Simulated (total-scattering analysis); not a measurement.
# Coordination and bond angles in glassy 59SiO₂–22P₂O₅–5Er₂O₃–10Li₂O–5Al₂O₃ (mol %)

The sample is glassy 59SiO₂–22P₂O₅–5Er₂O₃–10Li₂O–5Al₂O₃ (mol %) at 300 K, 597 atoms in a periodic box. The method: classical molecular dynamics, Morse and Coulomb pair potential with partial charges (Pedone, Malavasi, Menziani, Cormack and Segre, J. Phys. Chem. B 110, 11780 (2006)). The density is 3.24 g/cm³, the mean pressure 5.0 GPa. All curves are averages over 8.0 ps. How it was made: 597 atoms placed at random at 2.71 g/cm³, melted at 4000 K for 8 ps, cooled at 150 K/ps. So fast a quench leaves no time for crystals.

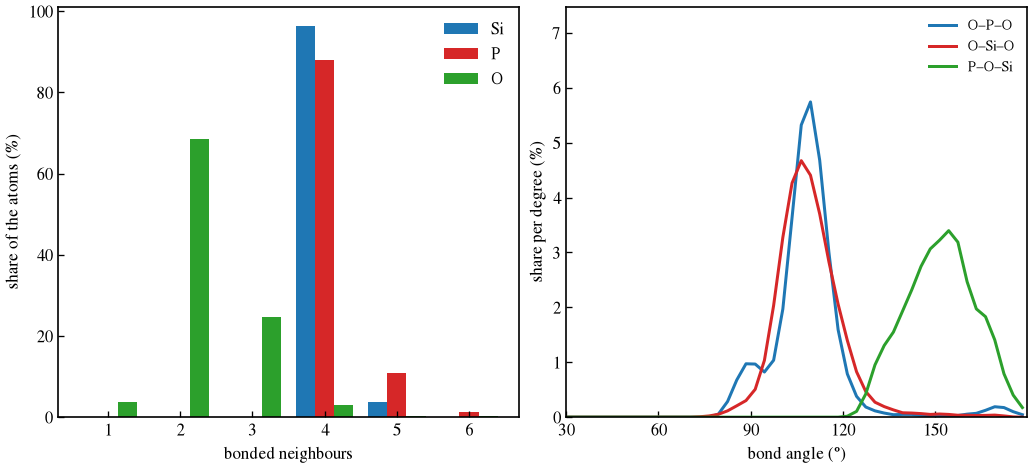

Two atoms count as bonded up to 2.06 Å for Si–O, 1.96 Å for P–O, 2.80 Å for Er–O, 2.80 Å for Li–O and 2.32 Å for Al–O, each the first minimum of its pair function. Er, Li and Al have no bars, having too few atoms. 96 % of the Si atoms have four neighbours (4.04 on average). 88 % of the P atoms have four neighbours (4.13 on average). 68 % of the O atoms have two neighbours (2.28 on average). The O–P–O angle is most often about 109°, near the 109.5° in a regular tetrahedron. The O–Si–O angle is most often about 107°, near the 109.5° in a regular tetrahedron. The P–O–Si angle is most often about 154°. By bridging oxygens the silicon atoms divide into 2 % Q², 34 % Q³ and 63 % Q⁴, the groups that ²⁹Si NMR tells apart. Of the rings in the network, those of five are the most common (33 %).

Unless a measurement is named, the values are calculated.

The run (LAMMPS, dynamics of 23948 steps in all, Li28Er14Al14Si87P64O390, 597 atoms) took 59 s on 1 thread of Arm Neoverse V2, shared host.
